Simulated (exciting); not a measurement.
**Energy of IrRh3 along an even scaling of the cell**

System: IrRh3 (Pm-3m, 4 atoms in the cell).
Method: Kohn-Sham DFT of a periodic cell, PBEsol, all-electron LAPW+lo, shipped species files, no spin polarisation (exciting sodium).

The 7 runs differ only in the geometry, by an even scaling of the cell at fixed fractional positions. The structure derives from a Materials Project entry.

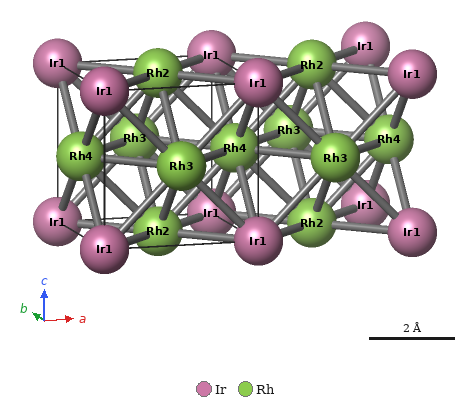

Figure 1. The structure of run 4 (ball-and-stick view of the cell of the calculation, repeated 2 × 1 × 1, seen slightly off an axis; atoms are numbered from 1 in the order of the input).

## Input of run 4
```
<input>
  <title>IrRh3</title>
  <structure speciespath="./" tshift="false">
    <crystal scale="1">
      <basevect>7.213198549285 0.000000000000 0.000000000000</basevect>
      <basevect>0.000000000000 7.213198549285 0.000000000000</basevect>
      <basevect>0.000000000000 0.000000000000 7.213198549285</basevect>
    </crystal>
    <species speciesfile="Ir.xml" rmt="2.3">
      <atom coord="0.000000000000 0.000000000000 0.000000000000"/>
    </species>
    <species speciesfile="Rh.xml" rmt="2.3">
      <atom coord="0.500000000000 0.500000000000 0.000000000000"/>
      <atom coord="0.500000000000 0.000000000000 0.500000000000"/>
      <atom coord="0.000000000000 0.500000000000 0.500000000000"/>
    </species>
  </structure>
  <groundstate do="fromscratch" ngridk="7 7 7" rgkmax="9" gmaxvr="14" lmaxapw="10" lmaxmat="10" lmaxvr="8" xctype="GGA_PBE_SOL" stype="Fermi Dirac" swidth="0.00183747" nempty="30" ValenceRelativity="iora*" epsengy="1e-05" epspot="1e-05" maxscl="60" tforce="true" outputlevel="normal"/>
</input>
```

Command:
```bash
OMP_NUM_THREADS=1 exciting_smp
```

Run 6 has the same physical settings and fractional positions; its lattice vectors (Å) are:
```
   3.867291    0.000000    0.000000
   0.000000    3.867291    0.000000
   0.000000    0.000000    3.867291
```

## Results, with one run withheld

| run | volume per atom (Å³) | free energy per atom, from the lowest run given (meV) |
| --- | --- | --- |
| 1 | 13.069 | 27.90 |
| 2 | 13.347 | 7.74 |
| 3 | 13.626 | 0.00 |
| 4 | 13.904 | 6.10 |
| 5 | 14.182 | 19.21 |
| 6 | 14.460 | ? |
| 7 | 14.738 | 73.99 |

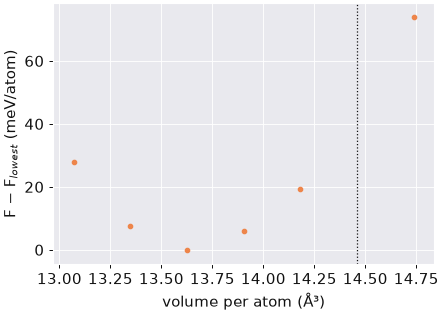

Figure 2. Free energy per atom of the runs given; the dotted line marks run 6.

Fit the runs given and predict run 6.

A cubic polynomial in V^(−2/3) (the Birch–Murnaghan form), fitted to the 6 runs given, misses them by at most 0.95 meV per atom. With x = V^(−2/3) − 0.17387 Å⁻², it reads F = 2.0597 − 2433.2 x + 9.8746e+05 x² + 5.0666e+06 x³ (meV per atom). At run 6 it gives 43.04 meV per atom, and the run itself gives 42.84. The fit has its minimum at 13.649 Å³ per atom, where V d²F/dV² gives 322 GPa: the bulk modulus at this level, since symmetry fixes the shape and the positions.

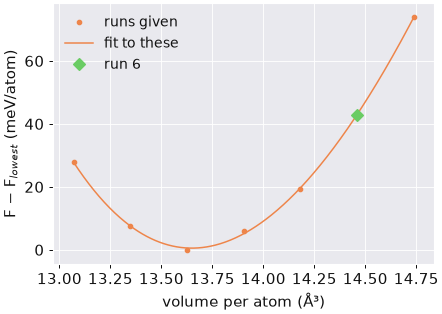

Figure 3. The fit and the withheld run.

## Some lines of the output (run 6)
```
[...]
 DOS at Fermi energy (states/Ha/cell)       :       152.33453954
 Absolute change in total energy   (target) :  0.258210E-03  ( 0.100000E-04)
 Total energy                               :    -32201.82839129
 Fermi energy                               :         0.44662550
 DOS at Fermi energy (states/Ha/cell)       :       152.33447649
 Absolute change in total energy   (target) :  0.616632E-04  ( 0.100000E-04)
 Total energy                               :    -32201.82839297
 DOS at Fermi energy (states/Ha/cell)       :       152.33449157
 Absolute change in total energy   (target) :  0.168150E-05  ( 0.100000E-04)
 Total energy                               :    -32201.82839506
 DOS at Fermi energy (states/Ha/cell)       :       152.33448894
 Absolute change in total energy   (target) :  0.208647E-05  ( 0.100000E-04)
 Total energy                               :    -32201.82839440
 DOS at Fermi energy (states/Ha/cell)       :       152.33448954
```

Notes: Spin–orbit coupling is left out, which matters for Ir.

Wall-clock times with 4 atoms in the input: PBEsol equation of state (6 runs), 96 s to 2.2 min each; PBEsol single point, 2.1 min. They ran on one thread of AMD EPYC 7R13 (Zen 3). Each time covers all that its run computed. The hosts were shared with other jobs.
